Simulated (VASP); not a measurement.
System: MgS (Fm-3m), space group Fm-3m.

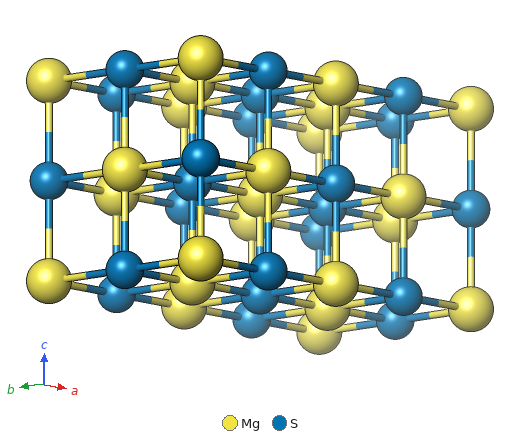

The structure (magnesium yellow, sulfur blue). 2×1×1 conventional cells are drawn. Some periodic images of atoms are drawn too.

The structure is cubic, space group Fm-3m (No. 225). The conventional cell has a = 5.180 Å, b = 5.180 Å, c = 5.180 Å, α = 90.00°, β = 90.00°, γ = 90.00°. Nearest to Mg lie 6 S at 2.59 Å. Nearest to S lie 6 Mg at 2.59 Å. Farther neighbours and most contacts between anions are not listed.

```cif
data_structure
_symmetry_space_group_name_H-M 'P 1'
_symmetry_Int_Tables_number 1
_cell_length_a 3.6625
_cell_length_b 3.6625
_cell_length_c 3.6625
_cell_angle_alpha 60.000
_cell_angle_beta 60.000
_cell_angle_gamma 60.000
_cell_volume 34.74
loop_
_atom_site_label
_atom_site_type_symbol
_atom_site_fract_x
_atom_site_fract_y
_atom_site_fract_z
_atom_site_occupancy
Mg1 Mg 0.00000 0.00000 0.00000 1
S2 S 0.50000 0.50000 0.50000 1
```

Computed with VASP 6.6.1: PBEsol; plane waves and PAW (Mg, S). Settings: PAW datasets (Mg, S), PAW release PBE 64, 8×8×8 k-mesh, ENCUT 300 eV, ISMEAR 0, SIGMA 0.05 eV. Semilocal functionals make the gap too small, so transition levels near the band edges are uncertain.

**Question.** Give the Born effective charge at this level of theory.

Neutrality makes the Born charges add up to zero. The most electronegative element, S, alone carries negative charge. Mean Born effective charge: Mg1 2.30, S2 -2.30 e.

Born effective charge (e), principal values of the symmetric part by kind of site:

```csv
atom,atoms with these values,low,middle,high,mean
Mg1,1,2.30,2.30,2.30,2.30
S2,1,-2.30,-2.30,-2.30,-2.30
```

In full for S2:

```
-2.30  0.00  0.00
 0.00 -2.30  0.00
 0.00  0.00 -2.30
```

Measured cost of this study's runs, whether or not they are used above (VASP), on shared hosts:

| run | level | formula | atoms | charge | k-mesh | cutoff | hardware | wall time |
| --- | --- | --- | --- | --- | --- | --- | --- | --- |
| cell relaxation | PBEsol | MgS | 2 | 0 | 6×6×6 | 350 eV | 4 MPI ranks of Intel Xeon 6975P-C (Granite Rapids) | 2.2 s |
| DFPT phonons and dielectric response | PBEsol | MgS | 2 | 0 | 8×8×8 | 300 eV | 4 MPI ranks of Intel Xeon 6975P-C (Granite Rapids) | 17 s |
| SCF | PBEsol | MgS | 54 | 0 | 2×2×2 | 300 eV | 4 MPI ranks of Intel Xeon 6975P-C (Granite Rapids) | 34 s |
| cell relaxation | PBEsol | Sb | 2 | 0 | 8×8×8 | 300 eV | 4 MPI ranks of Intel Xeon 6975P-C (Granite Rapids) | 5.8 s |
| relaxation of atoms | PBEsol | S | 8 | 0 | 1×1×1 | 300 eV | 4 MPI ranks of Intel Xeon 6975P-C (Granite Rapids) | 8.2 s |
| relaxation of atoms | PBEsol, spin-polarised | Mg26SbS27 | 54 | 0 | 2×2×2 | 300 eV | 4 MPI ranks of Intel Xeon 6975P-C (Granite Rapids) | 10 min |
| relaxation of atoms | PBEsol | Mg26SbS27 | 54 | +1 | 2×2×2 | 300 eV | 4 MPI ranks of Intel Xeon 6975P-C (Granite Rapids) | 6.1 min |
| cell relaxation | PBEsol | Mg | 2 | 0 | 10×10×5 | 300 eV | 4 MPI ranks of AMD EPYC 9R14 (Zen 4) | 3 s |

[Lines on the potential files, build, host, timing and source positions are cut from VASP's logs without a mark.]

[Logs are printed without paths, hosts, clocks, repeated set-up lines and the standing remarks that a program may print on its own settings, such as how far it seeks lower states.]

[Hosts, paths, dates, database ids (printed as entryN), source tags and the programs' standing remarks are cut or masked in the printed files.]

[Runs that stopped without an error message from VASP are left out.]

[In band tables of VASP the shares of atoms and orbitals are scaled to a sum of 1 inside the atoms' spheres.]
